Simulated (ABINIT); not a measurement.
# Band structure of BaTe

BaTe, cubic, space group Fm3̄m (No. 225), a = 6.986 Å. These bands were computed with PBE in ABINIT (a plane-wave cutoff of 925 eV). Dots are the computed points. Zero is the top of the valence band.

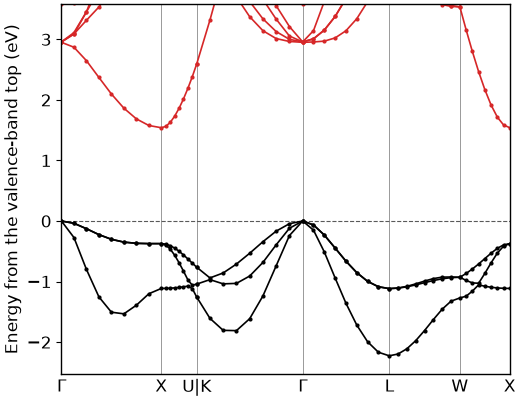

Along this path the valence-band top lies at Γ and the conduction-band bottom at X. That makes an indirect gap of 1.54 eV. Vertical transitions start at 1.91 eV, at X. The top valence bands (3 of them) reach down to −2.2 eV. Gaps from PBE tend to fall short of measured ones, often by a third or more. Spin–orbit coupling is left out; with Te in the crystal it would split and shift some of these bands, gaps included.

Measured cost of this study's runs, whether or not they are used above (ABINIT, PBE, BaTe, 2 atoms, cutoff 34 Ha), all on 4 MPI ranks of Arm Neoverse N1, shared host:

| run | k-mesh | wall time |
| --- | --- | --- |
| SCF | 6×6×6 | 29 s |
| bands | – | 40 s |

Each time is that of one step. Some steps read the files of earlier runs, which need not all be listed here.
